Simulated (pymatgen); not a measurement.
# Powder pattern of GaN

GaN in the hexagonal space group P6₃mc, with a = 3.180 Å and c = 5.166 Å. What is shown is a simulation from the crystal structure: X-rays of 0.4592 Å, from 1° to 30°, kinematic theory, the atoms at rest. Lines under 0.5 % of the strongest are left out.

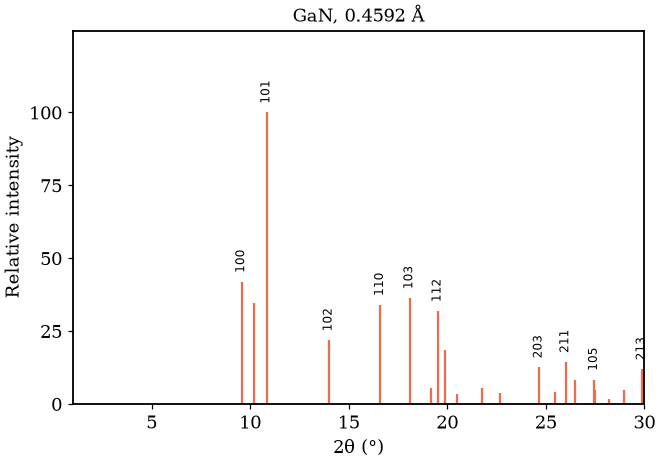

The strongest line is (101) at 2θ = 10.84°, which by Bragg's law belongs to a spacing of 2.430 Å. The next strongest, (100) at 9.56°, reaches 42 % of it. The lines (002) and (004) are orders of reflection by the same planes, stacked along the long c axis. The first line, (100) at 9.56°, comes from the widest-spaced planes that reflect noticeably, 2.754 Å apart.

The nine strongest lines:

| 2θ (°) | d (Å) | hkl | planes | relative intensity |
| --- | --- | --- | --- | --- |
| 9.56 | 2.754 | 100 | 6 | 42 |
| 10.20 | 2.583 | 002 | 2 | 35 |
| 10.84 | 2.430 | 101 | 12 | 100 |
| 14.00 | 1.884 | 102 | 12 | 22 |
| 16.61 | 1.590 | 110 | 6 | 34 |
| 18.09 | 1.460 | 103 | 12 | 36 |
| 19.52 | 1.354 | 112 | 12 | 32 |
| 19.87 | 1.331 | 201 | 12 | 18 |
| 26.01 | 1.020 | 211 | 24 | 14 |

Run time: 2.6 s on 1 thread of Arm Neoverse N1, shared host (pymatgen, X-ray powder pattern, GaN).
